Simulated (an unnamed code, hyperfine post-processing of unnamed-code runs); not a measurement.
# Hyperfine shifts in MnBr2 from spin-polarised DFT

Aim: the shifts that the unpaired electrons of Mn give to the NMR lines of 81Br in MnBr2 at 320 K.

Program: the unnamed code. Level of theory: DFT, r2SCAN, plane-wave PAW, default files (PAW set soft_2), collinear spin, scalar-relativistic. Results are calculated unless marked as measured.

## 1. The starting structure

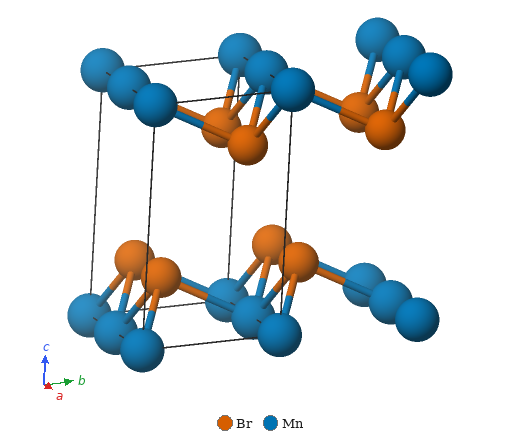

The starting structure, seen slightly off an axis (bromine orange, manganese blue). 1×2×1 cells are drawn. Bonds to atoms that aren't drawn are left out. Some periodic images of atoms are drawn too.

The cell is a computed entry of the Materials Project; it need not be the form that is stable at ambient conditions. The run's cell holds 6 atoms, a multiple of the primitive cell, so that one ion can be reversed against another. The atoms were relaxed beforehand at this level of theory at fixed cell, with all moments parallel.

## 2. Saturated spin state

With all Mn moments parallel, the spin density at each nucleus is that of the fully magnetised paramagnet.

File input.yaml:

```yaml
crystal:
  lattice:
    - [-3.87450046, 6.71083166, 0.0]
    - [-3.87450047, 0.0, 0.0]
    - [-1.93725023, 1.11847194, 6.60320314]
  atoms:
    - { symbol: Br, position: [0.37130452, 0.74260904, 0.77217288] }
    - { symbol: Br, position: [0.87130452, 0.74260904, 0.77217288] }
    - { symbol: Br, position: [0.12869548, 0.25739096, 0.22782712] }
    - { symbol: Br, position: [0.62869548, 0.25739096, 0.22782712] }
    - { symbol: Mn, position: [0.0, 0.0, 0.0], spin: 5.0 }
    - { symbol: Mn, position: [0.5, 0.0, 0.0], spin: 5.0 }
magnetization:
  spin_polarized: true
kpoints:
  mp_grid: { grid: [6, 6, 6] }
scf:
  lower_state_search: "off"
  occupations: { method: fermi_dirac, width: 0.02 }
hamiltonian:
  xc: r2scan
output:
  efg:
    contact_densities: true
    quadrupole_moments_barn: { Br: 0.2579, Mn: 0.33 }
  forces: false
  write_density: true
  write_potential: true
  elf: true
  volumetric_format: npy
```

Run with:

```
> dft run input.yaml --threads 4 --pin off --max-ram 8192MiB --backend cpu --events-out ev --progress --plain --runs-dir out
```

Numbers of over 12 decimals in the logs are rounded to 6 here.

What it wrote:

```text
[a pick of lines, long numbers rounded; other set-up, energy and force rows are left out]
Functional definition: r2SCAN
Crystal: 6 atoms, lattice volume = 171.691 Å³
Basis set: ecut = 500 eV, 4339 PW (Γ), exchange–correlation on 240×120×216 points (64 copies of the dense FFT grid, shifted against one another)
Symmetry: 8 space group operations
Magnetic group: BNS 166.97 (UNI 1327), of the structure as read, at distance tolerance 5.6e-5 Å
k-points: 68 of 216
Functional: x = r2scan, c = r2scan; τ floored in thin density (d = 2e-4 eV/Å³)
SCF iter   1: F=-18711.245282 eV  HF=-19001.069038 eV  |F-HF|=2.90e2  |Δ(HF+E_count)|=         —  Δρ=3.08e-1 (↑6.92e-2 ↓3.08e-1)  dr2=3.18e2  dr2_τ=1.25e0  dr2_m=2.65e1  M=1.724 μB ∫|m|=3.262 μB  β_m=0.30  ethr=3.10e-3  ⟨swp⟩=9.7  Hψ=28227  notcnv=0  defer=1
preconditioner: auto → Kerker (q_TF=auto, 2.277 Å⁻¹)  [metal: Δε(μ)=0.005 eV  Ē_g=10.002 eV  σ=0.020 eV  W_gap=0.06  n_scr=40 (ndim 8)  ℏωp=18.4 eV  f_vac=0.095  D(μ)=9.89/eV (n_scr^D=96)]
SCF iter   2: F=-18979.212123 eV  HF=-18989.292457 eV  |F-HF|=1.01e1  |Δ(HF+E_count)|=    1.18e1  Δρ=6.14e-2 (↑6.14e-2 ↓3.76e-2)  dr2=1.06e1  dr2_τ=6.92e-1  dr2_m=2.92e-1  M=10.000 μB ∫|m|=10.001 μB  β_m=0.30  ethr=3.10e-3  ⟨swp⟩=4.2  Hψ=15885  notcnv=0  defer=411  κ⁻¹=1.0e0(r=1)
preconditioner: auto → Resta (q_TF=auto, 2.277 Å⁻¹)  ε∞=3.8  [insulator: Δε(μ)=2.146 eV  Ē_g=11.041 eV  σ=0.020 eV  W_gap=1.00  n_scr=40 (ndim 8)  ℏωp=18.4 eV  f_vac=0.048  D(μ)=0.00/eV (n_scr^D=0)  ε∞_Penn≈3.8]
SCF iter   3: F=-18984.886305 eV  HF=-18987.311249 eV  |F-HF|=2.42e0  |Δ(HF+E_count)|=    1.98e0  Δρ=2.54e-2 (↑2.50e-2 ↓2.54e-2)  dr2=3.03e0  dr2_τ=7.24e-2  dr2_m=3.02e-2  M=10.000 μB ∫|m|=10.001 μB  β_m=1.20  ethr=3.10e-3  ⟨swp⟩=2.8  Hψ=12842  notcnv=0  defer=487
SCF iter   4: F=-18986.457630 eV  HF=-18986.796625 eV  |F-HF|=3.39e-1  |Δ(HF+E_count)|=   5.15e-1  Δρ=1.37e-2 (↑8.67e-3 ↓1.37e-2)  dr2=7.77e-1  dr2_τ=1.73e-2  dr2_m=1.71e-2  M=10.000 μB ∫|m|=10.005 μB  β_m=1.20  ethr=3.10e-3  ⟨swp⟩=2.6  Hψ=11234  notcnv=0  defer=587  κ⁻¹=1.0e0(r=1)
SCF iter   5: F=-18986.778858 eV  HF=-18986.792897 eV  |F-HF|=1.40e-2  |Δ(HF+E_count)|=   3.73e-3  Δρ=3.60e-3 (↑3.60e-3 ↓3.50e-3)  dr2=1.81e-1  dr2_τ=9.45e-4  dr2_m=6.55e-4  M=10.000 μB ∫|m|=10.007 μB  β_m=1.20  ethr=1.34e-3  ⟨swp⟩=2.6  Hψ=9822  notcnv=0  defer=587  κ⁻¹=4.6e-2(r=2)
SCF iter   6: F=-18986.837972 eV  HF=-18986.828608 eV  |F-HF|=9.36e-3  |Δ(HF+E_count)|=   3.57e-2  Δρ=2.42e-3 (↑2.36e-3 ↓2.42e-3)  dr2=6.21e-2  dr2_τ=2.85e-4  dr2_m=6.85e-4  M=10.000 μB ∫|m|=10.006 μB  β_m=1.20  ethr=3.13e-4  ⟨swp⟩=3.5  Hψ=10696  notcnv=0  defer=586  κ⁻¹=2.4e-2(r=3)
SCF iter   7: F=-18986.855029 eV  HF=-18986.853594 eV  |F-HF|=1.44e-3  |Δ(HF+E_count)|=   2.50e-2  Δρ=9.82e-4 (↑9.67e-4 ↓9.82e-4)  dr2=7.73e-3  dr2_τ=4.34e-5  dr2_m=8.59e-5  M=10.000 μB ∫|m|=10.005 μB  β_m=1.20  ethr=1.07e-4  ⟨swp⟩=3.1  Hψ=11056  notcnv=0  defer=586  κ⁻¹=2.9e-3(r=4)
SCF iter   8: F=-18986.855429 eV  HF=-18986.854437 eV  |F-HF|=9.92e-4  |Δ(HF+E_count)|=   8.43e-4  Δρ=6.89e-4 (↑6.89e-4 ↓6.52e-4)  dr2=3.40e-3  dr2_τ=2.86e-5  dr2_m=5.16e-5  M=10.000 μB ∫|m|=10.005 μB  β_m=1.20  ethr=1.33e-5  ⟨swp⟩=1.7  Hψ=5927  notcnv=0  defer=586  κ⁻¹=5.6e-4(r=5)
SCF iter   9: F=-18986.855798 eV  HF=-18986.855214 eV  |F-HF|=5.83e-4  |Δ(HF+E_count)|=   7.78e-4  Δρ=3.27e-4 (↑3.27e-4 ↓2.77e-4)  dr2=5.21e-4  dr2_τ=6.21e-6  dr2_m=2.79e-5  M=10.000 μB ∫|m|=10.005 μB  β_m=1.20  ethr=5.86e-6  ⟨swp⟩=2.6  Hψ=9536  notcnv=0  defer=586  κ⁻¹=1.1e-4(r=6)
SCF iter  10: F=-18986.855922 eV  HF=-18986.855584 eV  |F-HF|=3.38e-4  |Δ(HF+E_count)|=   3.70e-4  Δρ=1.67e-4 (↑1.66e-4 ↓1.67e-4)  dr2=1.84e-4  dr2_τ=2.01e-6  dr2_m=6.83e-7  M=10.000 μB ∫|m|=10.005 μB  β_m=1.20  ethr=8.98e-7  ⟨swp⟩=2.7  Hψ=9151  notcnv=0  defer=586  κ⁻¹=2.4e-5(r=7)
SCF iter  11: F=-18986.855976 eV  HF=-18986.855946 eV  |F-HF|=2.96e-5  |Δ(HF+E_count)|=   3.62e-4  Δρ=7.24e-5 (↑7.24e-5 ↓6.61e-5)  dr2=2.39e-5  dr2_τ=3.51e-7  dr2_m=1.15e-6  M=10.000 μB ∫|m|=10.005 μB  β_m=1.20  ethr=3.18e-7  ⟨swp⟩=2.0  Hψ=10158  notcnv=0  defer=586  κ⁻¹=4.5e-6(r=8)
SCF iter  12: F=-18986.855783 eV  HF=-18986.855779 eV  |F-HF|=3.84e-6  |Δ(HF+E_count)|=   1.67e-4  Δρ=3.72e-5 (↑3.72e-5 ↓3.69e-5)  dr2=8.28e-6  dr2_τ=1.31e-7  dr2_m=1.14e-8  M=10.000 μB ∫|m|=10.005 μB  β_m=1.20  ethr=4.12e-8  ⟨swp⟩=2.0  Hψ=9361  notcnv=0  defer=586  κ⁻¹=4.6e-6(r=8)
SCF iter  13: F=-18986.855785 eV  HF=-18986.855782 eV  |F-HF|=2.63e-6  |Δ(HF+E_count)|=   3.13e-6  Δρ=1.64e-5 (↑1.64e-5 ↓1.25e-5)  dr2=1.24e-6  dr2_τ=2.36e-8  dr2_m=3.08e-8  M=10.000 μB ∫|m|=10.005 μB  β_m=1.20  ethr=1.43e-8  ⟨swp⟩=2.0  Hψ=7942  notcnv=0  defer=586  κ⁻¹=8.1e-6(r=8)
SCF iter  14: F=-18986.855786 eV  HF=-18986.855785 eV  |F-HF|=6.00e-7  |Δ(HF+E_count)|=   2.54e-6  Δρ=8.77e-6 (↑8.77e-6 ↓6.40e-6)  dr2=2.61e-7  dr2_τ=3.79e-9  dr2_m=6.78e-9  M=10.000 μB ∫|m|=10.005 μB  β_m=1.20  ethr=2.14e-9  ⟨swp⟩=2.0  Hψ=8934  notcnv=0  defer=586  κ⁻¹=1.3e-6(r=8)
SCF iter  15: F=-18986.855786 eV  HF=-18986.855785 eV  |F-HF|=2.27e-7  |Δ(HF+E_count)|=   4.10e-7  Δρ=6.45e-6 (↑6.45e-6 ↓4.29e-6)  dr2=1.37e-7  dr2_τ=1.48e-9  dr2_m=4.27e-9  M=10.000 μB ∫|m|=10.005 μB  β_m=1.20  ethr=1.72e-10  ⟨swp⟩=10.9  Hψ=22080  notcnv=0  κ⁻¹=4.3e-6(r=8)
SCF iter  16: F=-18986.855786 eV  HF=-18986.855786 eV  |F-HF|=1.05e-8  |Δ(HF+E_count)|=   2.59e-7  Δρ=1.17e-6 (↑1.17e-6 ↓1.06e-6)  dr2=5.37e-9  dr2_τ=1.30e-10  dr2_m=3.82e-10  M=10.000 μB ∫|m|=10.005 μB  ethr=1.72e-10  ⟨swp⟩=3.5  Hψ=14256  notcnv=0
SCF 1 converged in 16 iterations: F = -18986.855786 eV  dr2 = 5.37e-9
SCF converged after 16 iterations
Magnetization: 10.0000 μB (34.0000 up, 24.0000 down)
Absolute magnetization: 10.0034 μB (∫|ρ↑−ρ↓|, with the PAW one-centre terms)
Per-site moments (μB) at R_I (Å): [(0.087777, 1.112000), (0.087777, 1.112000), (0.087777, 1.112000), (0.087777, 1.112000), (4.523792, 1.112000), (4.523792, 1.112000)]
Free energy (F): -18986.855786 eV
Fermi energy:    4.971580 eV
--- PAW observables at the nuclei: V_zz in 10²¹ V/m², potentials from the cell's mean, atoms counted from 1 ---
  atom   1  Br V_zz =    -3.600156   η = 0.0041   by run symmetry: allowed   C_q = -22.4506 MHz
            electrostatic potential = -4906.081421 V   contact ρ = 292999.765031 e/Å³   contact ρ_s (e/Å³): all electrons +2.562883, valence +2.348054
  atom   2  Br V_zz =    -3.600156   η = 0.0041   by run symmetry: allowed   C_q = -22.4506 MHz
            electrostatic potential = -4906.081421 V   contact ρ = 292999.765031 e/Å³   contact ρ_s (e/Å³): all electrons +2.562883, valence +2.348054
  atom   3  Br V_zz =    -3.600156   η = 0.0041   by run symmetry: allowed   C_q = -22.4506 MHz
            electrostatic potential = -4906.081421 V   contact ρ = 292999.765031 e/Å³   contact ρ_s (e/Å³): all electrons +2.562883, valence +2.348054
  atom   4  Br V_zz =    -3.600156   η = 0.0041   by run symmetry: allowed   C_q = -22.4506 MHz
            electrostatic potential = -4906.081421 V   contact ρ = 292999.765031 e/Å³   contact ρ_s (e/Å³): all electrons +2.562883, valence +2.348054
  atom   5  Mn V_zz =    +0.418556   η = 0.0032   by run symmetry: allowed   C_q = +3.3398 MHz
            electrostatic potential = -3024.355552 V   contact ρ = 87687.886189 e/Å³   contact ρ_s (e/Å³): all electrons -2.502738, valence +7.658599
  atom   6  Mn V_zz =    +0.418556   η = 0.0032   by run symmetry: allowed   C_q = +3.3398 MHz
            electrostatic potential = -3024.355552 V   contact ρ = 87687.886189 e/Å³   contact ρ_s (e/Å³): all electrons -2.502738, valence +7.658599
--- Band table (eV; the first three rows and the last of 136) ---
  k-point 0 ↑: bands = ["-80.8316", "-80.8314", "-48.3255", "-48.3251", "-48.3220", "-48.3199", "-48.3192", "-48.3191", "-11.7160", "-11.0988", "-11.0711", "-11.0269", "-1.1952", "-1.0709", "-0.2471", "-0.0759", "-0.0759", "0.0136", "0.0856", "1.1224", "1.1441", "1.1441", "1.2034", "1.2917", "1.3352", "1.5402", "1.5494", "2.3267", "2.3267", "2.3523", "3.1976", "3.4599", "3.6253", "3.6253", "7.2887", "8.5581", "9.0610", "10.1043", "11.8076", "11.9591", "11.9591"]
  k-point 1 ↑: bands = ["-80.8316", "-80.8314", "-48.3255", "-48.3251", "-48.3220", "-48.3199", "-48.3192", "-48.3191", "-11.7002", "-11.1189", "-11.0794", "-11.0181", "-1.2283", "-0.9832", "-0.3041", "-0.0732", "-0.0732", "0.0206", "0.1533", "1.1423", "1.1441", "1.1442", "1.2142", "1.2700", "1.3353", "1.5377", "1.5434", "2.1585", "2.3131", "2.3131", "3.2767", "3.4863", "3.6361", "3.6361", "7.5394", "8.3925", "9.0809", "9.9842", "11.6887", "11.8824", "11.9950"]
  k-point 2 ↑: bands = ["-80.8316", "-80.8314", "-48.3255", "-48.3251", "-48.3220", "-48.3199", "-48.3192", "-48.3191", "-11.6650", "-11.1629", "-11.0911", "-11.0053", "-1.2901", "-0.7802", "-0.3826", "-0.0677", "-0.0677", "0.0349", "0.2414", "1.1444", "1.1444", "1.1708", "1.2271", "1.2637", "1.3353", "1.5092", "1.5279", "1.7907", "2.2864", "2.2864", "3.4387", "3.5384", "3.6569", "3.6569", "8.0712", "8.1034", "9.1034", "9.6324", "11.3330", "12.0710", "12.0710"]
  k-point 67 ↓: bands = ["-74.4504", "-74.4504", "-41.9679", "-41.9679", "-41.9661", "-41.9661", "-41.9643", "-41.9643", "-10.9931", "-10.9692", "-10.8482", "-10.8237", "-0.3735", "-0.2767", "-0.0071", "0.1812", "0.5124", "0.6901", "1.1615", "1.2050", "1.2090", "1.4529", "1.7634", "1.8215", "6.8412", "6.8948", "6.9450", "7.0095", "7.1891", "7.2146", "7.5191", "7.6357", "7.7657", "7.8673", "10.5232", "10.7492", "11.0522", "11.6362", "12.1812", "12.5973", "12.8521"]
```

Wall time 48 s (4 threads of Arm Neoverse V2, shared host); peak memory 1.4 GiB.

The cell holds 10.00 μB on 2 Mn, so S = 2.50. The contact field is B = (2μ₀/3) μB ρ_s, 7.769 T for 1 e/Å³, and A_iso = γB/(2πS) sums over all ions. The valence part leaves out the polarisation of the shells that the files keep in the core (H has none; for Li and Na most or all inner electrons count as valence):

```csv
site,atom,atoms in cell,links to Mn,field (T),valence part (T),A_iso (MHz)
Br,1,4,bonded to 3 Mn at 2.70 Å,19.9,18.2,91.9
```

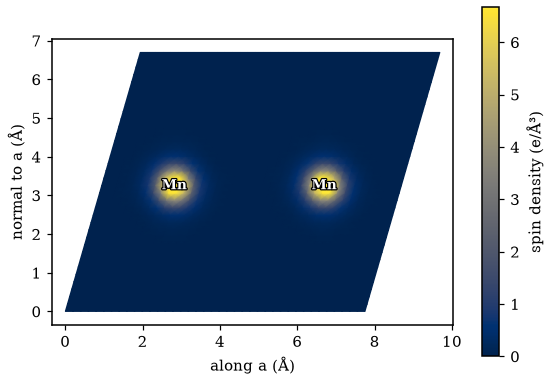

Spin density in the ac plane at fractional y = 0.000, with atoms of Mn within 0.2 Å of it. The map starts off the cell's origin, so that atoms lie inside it.

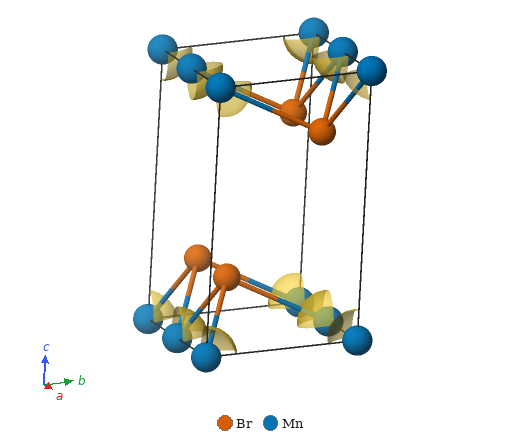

Surface of spin density = 0.57 e/Å³, which holds about 70 % of the integral of its size. Bonds to atoms that aren't drawn are left out.

## 3. Spin flips

Above the ordering point the moments are not free: their couplings set the Weiss constant, which scales every shift. Reversing one ion measures these couplings, and shows at once how much of each shift that ion sends.

input.yaml, the sections that differ from step 2:

```yaml
crystal:
  lattice:
    - [-3.87450046, 6.71083166, 0.0]
    - [-3.87450047, 0.0, 0.0]
    - [-1.93725023, 1.11847194, 6.60320314]
  atoms:
    - { symbol: Br, position: [0.37130452, 0.74260904, 0.77217288] }
    - { symbol: Br, position: [0.87130452, 0.74260904, 0.77217288] }
    - { symbol: Br, position: [0.12869548, 0.25739096, 0.22782712] }
    - { symbol: Br, position: [0.62869548, 0.25739096, 0.22782712] }
    - { symbol: Mn, position: [0.0, 0.0, 0.0], spin: -4.5 }
    - { symbol: Mn, position: [0.5, 0.0, 0.0], spin: 4.5 }
output:
  efg:
    contact_densities: true
    quadrupole_moments_barn: { Br: 0.2579, Mn: 0.33 }
  forces: false
# magnetization, kpoints, scf, hamiltonian: as in step 2
```

What it wrote:

```text
[a pick of lines, long numbers rounded; other set-up, energy and force rows are left out]
[...]
atom   1  Br V_zz =    -3.498006   η = 0.0717   by run symmetry: allowed   C_q = -21.8135 MHz
[...]
atom   2  Br V_zz =    -3.498006   η = 0.0717   by run symmetry: allowed   C_q = -21.8135 MHz
[...]
atom   3  Br V_zz =    -3.498006   η = 0.0717   by run symmetry: allowed   C_q = -21.8135 MHz
[...]
atom   4  Br V_zz =    -3.498006   η = 0.0717   by run symmetry: allowed   C_q = -21.8135 MHz
[...]
atom   5  Mn V_zz =    +0.453063   η = 0.0555   by run symmetry: allowed   C_q = +3.6152 MHz
[...]
atom   6  Mn V_zz =    +0.453063   η = 0.0555   by run symmetry: allowed   C_q = +3.6152 MHz
[...]
```

The job ended after 23 s (4 threads; peak memory 1.4 GiB).

The parallel state has -18986.8558 eV at zero smearing. Each flip reverses one ion with all its periodic images. It gives an energy and, by half the change of the contact field, the share of that set of ions in each shift at 320 K (ppm; atoms of one site can get unlike shares):

```csv
atom reversed,energy (eV),change (meV),Br
Mn5,-18986.8585,-2.7,33600 / 63900
```

In mean-field theory Θ = ΔE (S + 1) / (6 S k_B): Θ = -7 K. Couplings between an ion and its own images are missing, and in this cell images lie no farther than 1.2 times the shortest distance between magnetic ions, so couplings that may matter are lost and this Θ is not relied on. Θ = 0 is used for the shifts.

## 4. Other levels of theory

Spin transfer to the ligands hangs on how far the functional delocalises the open shell, so other levels show how much the fields depend on it.

Contact fields (T) with all moments parallel; times on 4 threads of Arm Neoverse V2, shared host. PBE0 ran on a 4×4×4 mesh, against 6×6×6 for the first row. Each level takes the cutoff that its files ask for.

```csv
level,moment (μB),time,Br
r2SCAN,10.00,48 s,19.9
r2SCAN +U Mn 2 eV,10.00,43 s,18.1
"r2SCAN, JTH files",10.00,3.1 min,20.2
PBE0,10.00,91 s,16.1
```

## 5. From fields to shifts

The shift is δ = B · g μB (S + 1) / (3 k_B (T − Θ)) with g = 2; at 320 K and Θ = 0 K one tesla gives 4898 ppm. The anisotropy is a sum over point dipoles on the Mn ions, scaled alike; on atoms bound to Mn, spin in their own p shell adds an anisotropy that this leaves out.

```csv
site,nucleus,δ_iso (ppm),reduced anisotropy (ppm),asymmetry
Br,81Br,97500,-384,0.00
```

The reduced anisotropy is δ_zz − δ_iso, with zz the principal value farthest from δ_iso. The Weiss constant adds its own doubt: exchange couplings from semilocal functionals can miss even their sign, and a Θ lower by 100 K would lower every shift by 24 %.

## 6. A run that failed

One trial run was spoilt on purpose (a mesh with a zero or a mesh and a spacing).

input.yaml, as its differences from that of step 3:

```diff
@@ -10,4 +10,4 @@
     - { symbol: Br, position: [0.62869548, 0.25739096, 0.22782712] }
-    - { symbol: Mn, position: [0.0, 0.0, 0.0], spin: -4.5 }
-    - { symbol: Mn, position: [0.5, 0.0, 0.0], spin: 4.5 }
+    - { symbol: Mn, position: [0.0, 0.0, 0.0], spin: 5.0 }
+    - { symbol: Mn, position: [0.5, 0.0, 0.0], spin: 5.0 }
 magnetization:
@@ -15,3 +15,3 @@
 kpoints:
-  mp_grid: { grid: [6, 6, 6] }
+  mp_grid: { grid: [0, 6, 6] }
 scf:
@@ -19,2 +19,3 @@
   occupations: { method: fermi_dirac, width: 0.02 }
+  max_iter: 80
 hamiltonian:
@@ -25,2 +26,2 @@
     quadrupole_moments_barn: { Br: 0.2579, Mn: 0.33 }
-  forces: false
+  forces: true
```

What it wrote:

```text
Error: invalid value for `kpoints.mp_grid.grid`: each dimension must be in 1..=255
```

Wall time 0.1 s (4 threads); peak memory 0.083 GiB.

The program refused it. It gives no fields.

## 7. Outcome

```yaml
spin_of_mn: 2.50
weiss_constant_mean_field_rough_not_used: -7 K
81br_contact_shift_at_320_k_theta_0_k: 97500 ppm
```

What this shows: At 320 K the Mn moments shift 81Br on Br by 97500 ppm, scaled with a pure Curie law. No measured Weiss constant is at hand, and the one from single flips is too rough to scale with, so the shifts are given for a pure Curie law; each 30 K of Θ would move them by about 9 %. Over the levels shown that keep the moment, the field at Br runs from 16.1 T (PBE0) to 20.2 T (r2SCAN, jth). 1 further run of this session (trial settings, or flips that did not finish) is not shown. All this holds only well above the ordering temperature and the strongest exchange, neither of which is computed. The orbital (chemical) shift and the pseudocontact shift from g anisotropy are not included. The dipole sum is for a spherical crystallite; bulk susceptibility, which broadens real lines, and quadrupolar couplings are left out.

[Logs are printed without paths, hosts, clocks, repeated set-up lines and the standing remarks that a program may print on its own settings, such as how far it seeks lower states.]

[Hosts, paths, dates, database ids (printed as entryN), source tags and the programs' standing remarks are cut or masked in the printed files.]
